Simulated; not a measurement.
# NaPNH₃O₃: the ¹⁷O central transition at 9.4 and 18.8 T

NaPNH₃O₃, hexagonal, space group P6₃ (No. 173). The field gradients at the nuclei come from a PBEsol calculation by the program. ¹⁷O has spin 5/2. Drawn is its central transition under fast spinning, to second order in the quadrupolar coupling, with 1.6 ppm of broadening; dotted lines mark the isotropic shift.

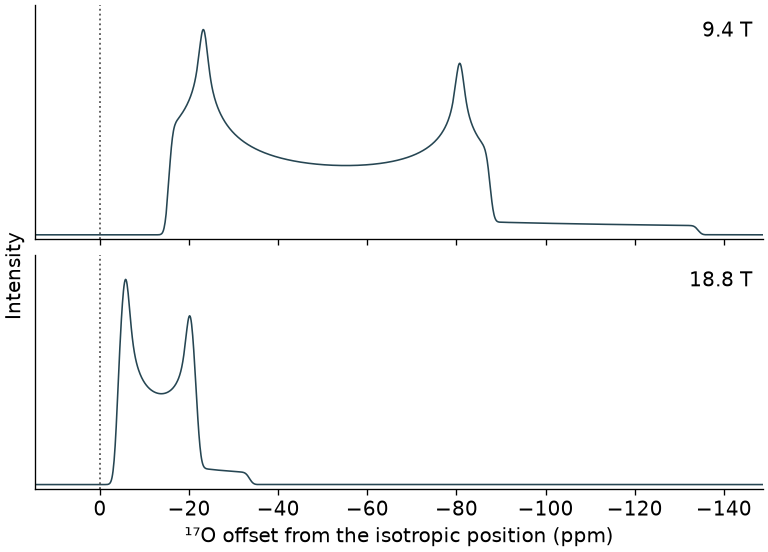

| site | neighbours | atoms in the computed cell | C_Q (MHz) | η |
| --- | --- | --- | --- | --- |
| O | one P and two Na at 1.53 to 2.48 Å | 6 | 5.13 | 0.10 |

The steps and horns of the line aren't separate sites; they belong to crystallites turned differently against the field. The second-order effect pulls the line to the right of its isotropic position, the centre of gravity of O by 53.8 ppm at 9.4 T and by 13.4 ppm at 18.8 T. In ppm it falls with the square of the field, so the width shrinks by the same factor, 4.0. The run says nothing on whether this crystal structure is the stable one.

Cost of the run (SCF and fields at the nuclei, PBEsol, NaPH3NO3, 18 atoms, k-mesh 4×4×3, cutoff 420 eV): 1.4 s of wall time on 4 threads of Arm Neoverse V2, shared host.
